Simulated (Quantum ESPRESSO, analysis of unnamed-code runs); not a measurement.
# LiBr (Fm-3m):H_i (+1), modes by finite differences (Quantum ESPRESSO), part 2 of 2

Aim: the highest vibrational modes at H_i in LiBr (Fm-3m), charge +1, from forces under small displacements. Model: a cell of 54 host atoms with 1 H put in.

Quantum ESPRESSO 7.5; Quantum ESPRESSO plane-wave DFT, PBE, PseudoDojo 0.4.1 SR PBE standard potentials; relaxation and finite-displacement force constants of a defect supercell.

So far: The structure; Relaxation.

### 2. Relaxation (continued)

Level of this step: Quantum ESPRESSO plane-wave DFT, PBE, PseudoDojo 0.4.1 SR PBE standard potentials; relaxation of all atoms of a defect supercell at fixed charge in a uniform background (Quantum ESPRESSO).

The steps of the relaxation (22 of 67):

```
step  energy less that of the first step (eV)
   0                                   0.0000
   3                                  -1.1397
   6                                  -1.5548
   9                                  -1.6709
  13                                  -1.7162
  16                                  -1.7342
  19                                  -1.7708
  22                                  -1.8187
  25                                  -1.8904
  28                                  -1.9614
  31                                  -2.0244
  35                                  -2.0910
  38                                  -2.1079
  41                                  -2.1178
  44                                  -2.1257
  47                                  -2.1279
  50                                  -2.1299
  53                                  -2.1307
  57                                  -2.1321
  60                                  -2.1326
  63                                  -2.1335
  66                                  -2.1339
```

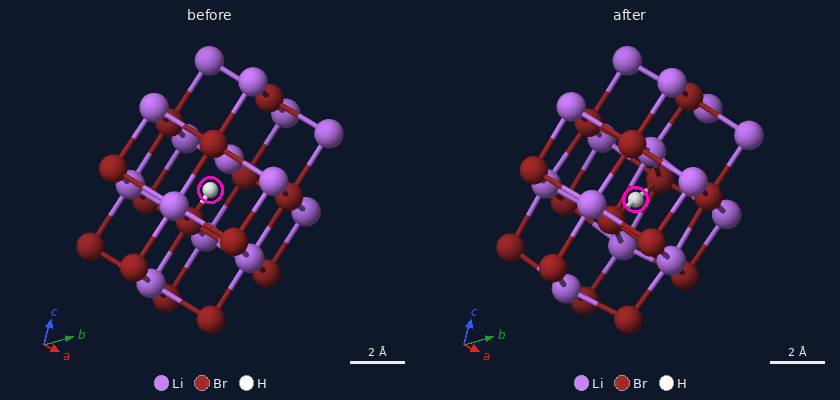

Before and after: the atoms that start within 5 Å of the centre. H55, which moves most, is ringed if it is among them.

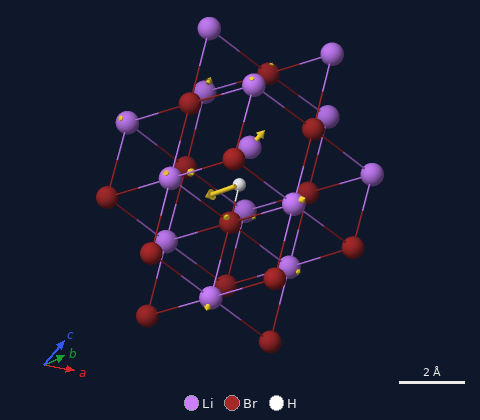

Displacements in the relaxation near the centre, scaled; the longest in the cell stands for 1.29 Å.

The atoms that moved most (Å):

```
atom      dx      dy      dz  length
 H55  -0.073  -1.285  -0.001   1.287
Li35   0.309   0.276   0.011   0.415
Li33  -0.267  -0.293   0.024   0.397
Br16  -0.197   0.228  -0.006   0.301
 Li5   0.235   0.045  -0.001   0.240
 Li3  -0.012  -0.235   0.007   0.235
Li47   0.031   0.230  -0.018   0.233
Li45  -0.208   0.003  -0.020   0.209
```

From the first step to the last the energy fell by 2.134 eV, and the largest move was 1.29 Å (H55).

### 3. Displaced atoms

Forces at +u and −u give one row of force constants by a central difference; the threshold is tighter, since small differences of forces are read.

5 atoms, the light atom and those nearest to it (Br16, Br28, Li33, Li35 and H55) are moved by ±0.015 Å along x, y and z, one at a time: 30 runs. The first:

File pw.in:

```
&CONTROL
  calculation = 'scf'
  prefix = 'pwscf'
  outdir = './tmp'
  pseudo_dir = './pseudo'
  tprnfor = .true.
  disk_io = 'low'
/
&SYSTEM
  ibrav = 0
  nat = 55
  ntyp = 3
  ecutwfc = 74
  nbnd = 143
  occupations = 'smearing'
  smearing = 'fd'
  degauss = 0.00073499
  tot_charge = 1
  nosym = .true.
/
&ELECTRONS
  conv_thr = 1d-09
  electron_maxstep = 100
  mixing_beta = 0.5
  startingpot = 'file'
  startingwfc = 'file'
/
ATOMIC_SPECIES
Li     6.9400 Li.upf
Br    79.9040 Br.upf
H      1.0080 H.upf
CELL_PARAMETERS angstrom
   0.0000000000    8.2635144903    8.2635144903
   8.2635144903    0.0000000000    8.2635144903
   8.2635144903    8.2635144903    0.0000000000
ATOMIC_POSITIONS crystal
Li     0.0007942760   -0.0011361804    0.0013762545
Br     0.1660216698    0.1581832111    0.1736449318
[... 9 atom lines left out ...]
Br     0.1691111480    0.4970532491    0.8379246915
[... 3 atom lines left out ...]
Br     0.1933628544    0.8061161177    0.5024044320
[... 11 atom lines left out ...]
Br     0.4858429862    0.5135294801    0.5012975461
[... 5 atom lines left out ...]
Br     0.5026655443    0.8305889338    0.5042496741
Li     0.3331034093    0.6667018767    0.7043599503
[... 19 atom lines left out ...]
H      0.3404845093    0.6590603613    0.5013451254
K_POINTS gamma
```

Command:

```sh
$ OMP_NUM_THREADS=1 mpirun -n 4 pw.x -in pw.in > pw.out
```

What it wrote:

```text
[shortened: banners, details of potentials and solvers, and blank lines are left out]
[banner, memory and clock lines left out]
     gamma-point specific algorithms are used
     bravais-lattice index     =            0
     lattice parameter (alat)  =      22.0840  a.u.
     unit-cell volume          =    7615.8955 (a.u.)^3
     number of atoms/cell      =           55
     number of atomic types    =            3
     number of electrons       =       270.00
     number of Kohn-Sham states=          143
     kinetic-energy cutoff     =      74.0000  Ry
     charge density cutoff     =     296.0000  Ry
     scf convergence threshold =      1.0E-09
     mixing beta               =       0.5000
     number of iterations used =            8  plain     mixing
     Exchange-correlation= PBE
                           (   1   4   3   4   0   0   0)
     crystal axes: (cart. coord. in units of alat)
               a(1) = (   0.000000   0.707107   0.707107 )
[...]
The initial density is read from file :
     ./tmp/pwscf.save/charge-density
     Self-consistent Calculation
     iteration #  1     ecut=    74.00 Ry     beta= 0.50
     total energy              =   -1245.97871927 Ry
     estimated scf accuracy    <       0.01155444 Ry
     iteration #  2     ecut=    74.00 Ry     beta= 0.50
[...]
total energy              =   -1245.98194103 Ry
     estimated scf accuracy    <          1.3E-09 Ry
     iteration #  9     ecut=    74.00 Ry     beta= 0.50
[...]
k = 0.0000 0.0000 0.0000 ( 40966 PWs)   bands (ev):
   -42.4540 -42.4342 -42.4195 -42.4131 -42.3918 -42.3903 -42.3655 -42.3460
[...]
the Fermi energy is     4.8828 ev
!    total energy              =   -1245.98194103 Ry
     estimated scf accuracy    <          6.5E-11 Ry
[...]
convergence has been achieved in   9 iterations
     Forces acting on atoms (cartesian axes, Ry/au):
     atom    1 type  1   force =    -0.00017718    0.00004064   -0.00006841
[...]
Total force =     0.004327     Total SCF correction =     0.000017
```

Force on H55 when it is itself moved (eV/Å):

```
move       Fx       Fy       Fz
  −x   0.0430  -0.0060  -0.0014
  +x  -0.0426   0.0142  -0.0014
  −y  -0.0099   0.0469  -0.0014
  +y   0.0103  -0.0385  -0.0014
  −z   0.0001   0.0042   0.0217
  +z   0.0001   0.0042  -0.0245
```

### 4. The modes

The force constants among the moved atoms are symmetrised, corrected on the diagonal by the sum over all atoms, weighted by the masses and diagonalised.

Frequencies (cm⁻¹): 41, 64, 66, 70, 73, 144, 146, 205, 250, 260, 267, 286, 647, 772, 986.

The highest, neighbours within 1.3 cm⁻¹ together:

```
mode (cm⁻¹)  modes   mostly on  share
        986      1         H55   0.98
        772      1         H55   0.98
        647      1         H55   0.99
        286      1  2 Li atoms   1.00
        267      1  2 Li atoms   1.00
        260      1  2 Li atoms   0.98
        250      1  2 Li atoms   0.98
        205      1  2 Br atoms   1.00
```

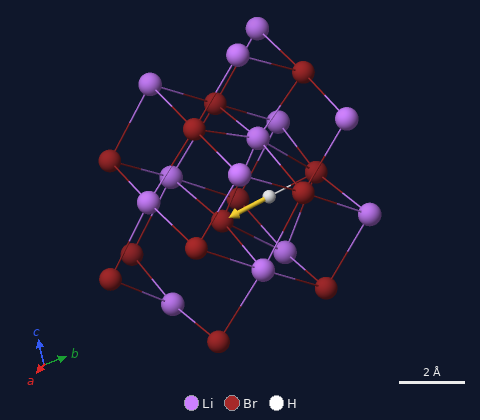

Displacements in the mode at 986 cm⁻¹; arrows are exaggerated.

With one mass changed (modes that lie mostly on that atom and can be followed):

```
atom  new mass (u)  mode (cm⁻¹)  with the new mass (cm⁻¹)  old over new
 H55         2.014          986                       706         1.396
 H55         2.014          772                       551         1.401
 H55         2.014          647                       460         1.408
```

### 5. Summary of results

```
atoms displaced      : 5
highest modes        : 986, 772, 647, 286 cm⁻¹
highest mode lies on : H55, share 0.98
```

In words: The highest mode lies at 986 cm⁻¹, with a share of 0.98 on H55. In the relaxed cell the nearest neighbours of H55 are Br28 at 1.70 Å, Br16 at 1.71 Å and Li33 at 2.37 Å. A mass of 2.01 u on H55 moves the 986 cm⁻¹ mode to 706 cm⁻¹, a ratio of 1.396 against 1.414 for the atom alone on a fixed wall. The host's spectrum isn't part of this session; modes inside it are discrete here only because the other atoms are held. Limits: harmonic modes at zero temperature, one cell at the zone centre, and PBE's own bond lengths, which move frequencies by a few per cent; hydrogen in a bridge or a short hydrogen bond is strongly anharmonic, and modes on the outer displaced atoms depend on the cut.

[Logs are printed without paths, hosts, clocks, repeated set-up lines and the standing remarks that a program may print on its own settings, such as how far it seeks lower states.]

[Hosts, paths, dates, database ids (printed as entryN), source tags and the programs' standing remarks are cut or masked in the printed files.]
